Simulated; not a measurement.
# CH₉B₂NSi: one molecule under many settings, part 2 of 2

Gaussian basis; the settings change from run to run.

## Step 7: RPA/def2-TZVP

This run has unrestricted orbitals, a point charge of 1.00 e beside it, the search for lower states set to full.

in.yaml reads:

```yaml
crystal:
  periodic: [false, false, false]
  atoms:
    - {symbol: B, position_ang: [-1.020117, 0.073209, 1.435795]}
    - {symbol: N, position_ang: [-0.108250, -0.657329, 0.622924]}
    - {symbol: B, position_ang: [0.284698, -1.977548, 0.994775]}
    - {symbol: Si, position_ang: [0.603096, -0.029069, -0.877744]}
    - {symbol: C, position_ang: [0.038393, 1.701353, -1.253664]}
    - {symbol: H, position_ang: [-1.353758, 1.180740, 1.125701]}
    - {symbol: H, position_ang: [-1.445946, -0.436299, 2.430018]}
    - {symbol: H, position_ang: [-0.150203, -2.471498, 1.991889]}
    - {symbol: H, position_ang: [1.053187, -2.576043, 0.292781]}
    - {symbol: H, position_ang: [2.080929, -0.071215, -0.726409]}
    - {symbol: H, position_ang: [0.219766, -0.951252, -1.978506]}
    - {symbol: H, position_ang: [0.319266, 2.398109, -0.461346]}
    - {symbol: H, position_ang: [0.510141, 2.034405, -2.182351]}
    - {symbol: H, position_ang: [-1.044204, 1.753237, -1.385062]}
basis:
  gaussian: {orbitals: def2-TZVP, point_charges: [{charge: 1.00, position_ang: [5.644, -0.534, 0.917]}]}
magnetization: {spin_polarized: true, initial_magnetization: 0}
hamiltonian: {xc: {name: HF}}
correlation: {method: rpa}
scf: {lower_state_search: full}
```

Started as:

```sh
$ dft run in.yaml --threads 4 --pin off --events-out ev --progress --plain --max-ram 10444MiB
```

The log of the run:

```text
Functional definition: HF
  name "HF"
  cite "Fock, Z. Phys. 61, 126 (1930) doi:10.1007/BF01340294"
  parent pbe
  exchange = exact_x
  correlation = 0
1448 factors; integrals over basis functions are off by at most 1.4e-3 eV
mean field evaluation 1: about -11859.9749 eV, gradient 2.9e1 eV
mean field evaluation 2: about -11859.9831 eV, gradient 2.9e1 eV
mean field evaluation 4: about -11864.3567 eV, gradient 3.5e0 eV
mean field evaluation 8: about -11864.4339 eV, gradient 1.6e-4 eV
mean field -11864.43393207 eV, -436.0099050013 hartree, gradient 2.0e-6 eV, S^2 0.000000; 0 other end points of the search recorded, 0 dependent functions left out
9 core orbitals not correlated: weight in the atoms' cores, before any rotation towards them, 1.000 or more for the frozen orbitals, at most 0.000 for the correlated occupied ones
reference -11864.43393207 eV, -436.0099050013 hartree; 14, 14 occupied and 192, 192 virtual orbitals, 1448 factors
Total energy: -11888.13523901 eV, -436.8809119662 hartree
```

Wall time 4.4 s (4 threads of Arm Neoverse V1, shared host); peak memory 0.56 GiB.

⟨S²⟩ 0.000.

## Step 8: wPBEh/def2-TZVPD

Set apart from the defaults: atoms shaken by 0.03 Å, relativity set to none.

in.yaml reads:

```yaml
crystal:
  periodic: [false, false, false]
  atoms:
    - {symbol: B, position_ang: [-1.010780, 0.110054, 1.457339]}
    - {symbol: N, position_ang: [-0.107825, -0.715042, 0.638813]}
    - {symbol: B, position_ang: [0.256288, -1.939188, 1.006317]}
    - {symbol: Si, position_ang: [0.594523, -0.022374, -0.842267]}
    - {symbol: C, position_ang: [0.071665, 1.751952, -1.270845]}
    - {symbol: H, position_ang: [-1.373976, 1.157055, 1.124062]}
    - {symbol: H, position_ang: [-1.471430, -0.404624, 2.428305]}
    - {symbol: H, position_ang: [-0.113914, -2.471888, 2.043090]}
    - {symbol: H, position_ang: [1.065150, -2.627515, 0.255856]}
    - {symbol: H, position_ang: [2.122191, -0.088553, -0.749193]}
    - {symbol: H, position_ang: [0.189398, -0.886212, -1.973870]}
    - {symbol: H, position_ang: [0.325745, 2.442527, -0.442151]}
    - {symbol: H, position_ang: [0.511464, 2.046366, -2.135303]}
    - {symbol: H, position_ang: [-1.082114, 1.754891, -1.356493]}
basis:
  gaussian: {orbitals: def2-TZVPD}
hamiltonian: {xc: {name: wPBEh}, pseudopotentials: {relativity: none}}
```

Same command.

The log of the run, shortened:

```text
Functional definition: wPBEh
  name "wPBEh"
  cite "Heyd, Scuseria & Ernzerhof, J. Chem. Phys. 118, 8207 (2003) doi:10.1063/1.1564060"
  cite "Krukau, Vydrov, Izmaylov & Scuseria, J. Chem. Phys. 125, 224106 (2006) doi:10.1063/1.2404663"
  cite "Heyd & Scuseria, J. Chem. Phys. 120, 7274 (2004) doi:10.1063/1.1668634"
  cite "Ernzerhof & Perdew, J. Chem. Phys. 109, 3313 (1998) doi:10.1063/1.476928"
  cite "Perdew, Burke & Ernzerhof, Phys. Rev. Lett. 77, 3865 (1996) doi:10.1103/PhysRevLett.77.3865"
  parent pbe
[...]
1438 factors; their error is unknown
222 factors; integrals over basis functions are off by at most 4.9e-7 eV
[...]
mean field -11899.08256351 eV, -437.2832187211 hartree, gradient 4.0e-5 eV, S^2 0.000000; 0 other end points of the search recorded, 0 dependent functions left out
reference -11899.08262602 eV, -437.2832210182 hartree; 23, 23 occupied and 249, 249 virtual orbitals, 1438 factors
Total energy: -11899.08262602 eV, -437.2832210182 hartree
```

Wall time 4.4 s (4 threads of Arm Neoverse V1, shared host); peak memory 0.63 GiB.

## Step 9: RPA/def2-TZVPP

This run has finite nuclei, correlated electrons set to outside_noble_gas, high accuracy.

in.yaml reads:

```yaml
crystal:
  periodic: [false, false, false]
  atoms:
    - {symbol: B, position_ang: [-1.020117, 0.073209, 1.435795]}
    - {symbol: N, position_ang: [-0.108250, -0.657329, 0.622924]}
    - {symbol: B, position_ang: [0.284698, -1.977548, 0.994775]}
    - {symbol: Si, position_ang: [0.603096, -0.029069, -0.877744]}
    - {symbol: C, position_ang: [0.038393, 1.701353, -1.253664]}
    - {symbol: H, position_ang: [-1.353758, 1.180740, 1.125701]}
    - {symbol: H, position_ang: [-1.445946, -0.436299, 2.430018]}
    - {symbol: H, position_ang: [-0.150203, -2.471498, 1.991889]}
    - {symbol: H, position_ang: [1.053187, -2.576043, 0.292781]}
    - {symbol: H, position_ang: [2.080929, -0.071215, -0.726409]}
    - {symbol: H, position_ang: [0.219766, -0.951252, -1.978506]}
    - {symbol: H, position_ang: [0.319266, 2.398109, -0.461346]}
    - {symbol: H, position_ang: [0.510141, 2.034405, -2.182351]}
    - {symbol: H, position_ang: [-1.044204, 1.753237, -1.385062]}
basis:
  gaussian: {orbitals: def2-TZVPP, nuclear_model: gaussian}
hamiltonian: {xc: {name: HF}}
correlation: {method: rpa, electrons: outside_noble_gas}
accuracy: high
```

The command is unchanged.

The log of the run:

```text
Functional definition: HF
  name "HF"
  cite "Fock, Z. Phys. 61, 126 (1930) doi:10.1007/BF01340294"
  parent pbe
  exchange = exact_x
  correlation = 0
5286 factors; integrals over basis functions are off by at most 3.5e-8 eV
mean field evaluation 1: about -11859.7188 eV, gradient 4.2e1 eV
mean field evaluation 2: about -11859.9182 eV, gradient 4.2e1 eV
mean field evaluation 4: about -11864.3179 eV, gradient 5.0e0 eV
mean field evaluation 8: about -11864.3960 eV, gradient 2.0e-1 eV
mean field evaluation 16: about -11864.3962 eV, gradient 4.0e-8 eV
mean field -11864.39617952 eV, -436.0085176210 hartree, gradient 4.0e-8 eV, S^2 0.000000; 0 other end points of the search recorded, 0 dependent functions left out
9 core orbitals not correlated: weight in the atoms' cores, before any rotation towards them, 1.000 or more for the frozen orbitals, at most 0.000 for the correlated occupied ones
reference -11864.39617952 eV, -436.0085176210 hartree; 14, 14 occupied and 269, 269 virtual orbitals, 5286 factors
Total energy: -11889.27566780 eV, -436.9228219512 hartree
```

It took 47 s on 4 threads of Arm Neoverse V1, shared host; peak memory 3.1 GiB.

## Step 10: r2SCANh/STO-3G

Options: charge -1, multiplicity 2.

in.yaml: that of step 9 with these lines changed.

```diff
@@ -18,5 +18,6 @@
 basis:
-  gaussian: {orbitals: def2-TZVPP, nuclear_model: gaussian}
-hamiltonian: {xc: {name: HF}}
-correlation: {method: rpa, electrons: outside_noble_gas}
-accuracy: high
+  gaussian: {orbitals: STO-3G}
+total_charge: -1
+magnetization: {spin_polarized: true, initial_magnetization: 1}
+hamiltonian: {xc: {name: r2SCANh}}
+output: {forces: true}
```

Same command.

The log of the run, shortened:

```text
Functional definition: r2SCANh
  name "r2SCANh"
  cite "Bursch, Neugebauer, Ehlert & Grimme, J. Chem. Phys. 156, 134105 (2022) doi:10.1063/5.0086040"
  cite "Furness, Kaplan, Ning, Perdew & Sun, J. Phys. Chem. Lett. 11, 8208 (2020) doi:10.1021/acs.jpclett.0c02405"
  cite "Furness, Kaplan, Ning, Perdew & Sun, J. Phys. Chem. Lett. 11, 9248 (2020) doi:10.1021/acs.jpclett.0c03077"
  parent r2scan
[...]
497 factors; integrals over basis functions are off by at most 7.0e-5 eV
[...]
mean field -11759.04062099 eV, -432.1367722574 hartree, gradient 2.8e-5 eV, S^2 0.790494; 0 other end points of the search recorded, 0 dependent functions left out
[...]
reference -11759.04062836 eV, -432.1367725283 hartree; 24, 23 occupied and 14, 15 virtual orbitals, 497 factors
Total energy: -11759.04062836 eV, -432.1367725283 hartree
[...]
Atom 4 at     0.038393     1.701353    -1.253664 Å, force     0.234089     0.187139    -0.475388 eV/Å
Atom 5 at    -1.353758     1.180740     1.125701 Å, force     0.168075    -0.667010     0.237716 eV/Å
Atom 6 at    -1.445946    -0.436299     2.430018 Å, force     0.223104     0.474897    -0.672915 eV/Å
Atom 7 at    -0.150203    -2.471498     1.991889 Å, force     0.370896     0.238598    -0.722425 eV/Å
Atom 8 at     1.053187    -2.576043     0.292781 Å, force    -0.469785     0.310735     0.472521 eV/Å
Atom 9 at     2.080929    -0.071215    -0.726409 Å, force    -0.828905     0.232998    -0.437664 eV/Å
Atom 10 at     0.219766    -0.951252    -1.978506 Å, force     0.378524     0.803550     0.375391 eV/Å
Atom 11 at     0.319266     2.398109    -0.461346 Å, force    -0.040424    -0.035769     0.006989 eV/Å
Atom 12 at     0.510141     2.034405    -2.182351 Å, force    -0.065637     0.226400    -0.061528 eV/Å
Atom 13 at    -1.044204     1.753237    -1.385062 Å, force     0.020285    -0.006788     0.048963 eV/Å
Dipole moment:     0.475350     0.954350    -1.378255 e Å
```

Wall time 2.3 s (4 threads of Arm Neoverse V1, shared host).

Largest force 1.894 eV/Å, ⟨S²⟩ 0.790.

## Step 11: The runs in one table

```csv
level,charge,multiplicity,geometry,functions,energy (eV),time
B97/aug-pcseg-2,0,1,shaken,441,-11905.274,27 s
RPBE/STO-3G,0,1,relaxed,38,-11765.658,0.45 s
LC-wPBE/6-31G,1,2,relaxed,67,-11886.679,4.3 s
r2SCAN50/STO-3G,0,1,relaxed,38,-11763.373,1.1 s
BLYP/def2-TZVP,0,1,relaxed,215,-11905.145,2.6 s
RPA/def2-TZVP,0,1,"relaxed, point charge",215,-11888.135,4.4 s
wPBEh/def2-TZVPD,0,1,shaken,272,-11899.083,4.4 s
RPA/def2-TZVPP,0,1,relaxed,292,-11889.276,47 s
r2SCANh/STO-3G,-1,2,relaxed,38,-11759.041,2.3 s
```

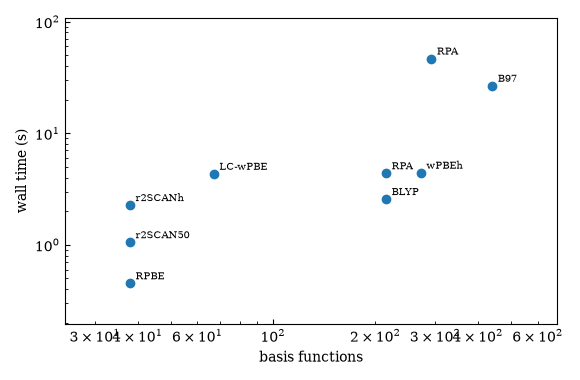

Wall time against the number of basis functions (shared host).

## Step 12: Summary of results

This closing draws on all 2 parts.

| quantity | value |
| --- | --- |
| runs | 9 |
| quickest | RPBE/STO-3G, 0.45 s |
| slowest | RPA/def2-TZVPP, 47 s |
| spread of total energies, same state and geometry | 141.8 eV |

In words: Run time spans a factor of 103, from RPBE/STO-3G to RPA/def2-TZVPP. The jobs differ in tasks and options as well as level. Total energies at one charge and spin differ by 142 eV between levels, so only differences within one level mean anything. At the PBE0-D4/def2-TZVP geometry and in the same state, the sound runs without point charges leave forces up to 0.47 eV/Å (BLYP/def2-TZVP), against 3.2 eV/Å where the atoms were moved.
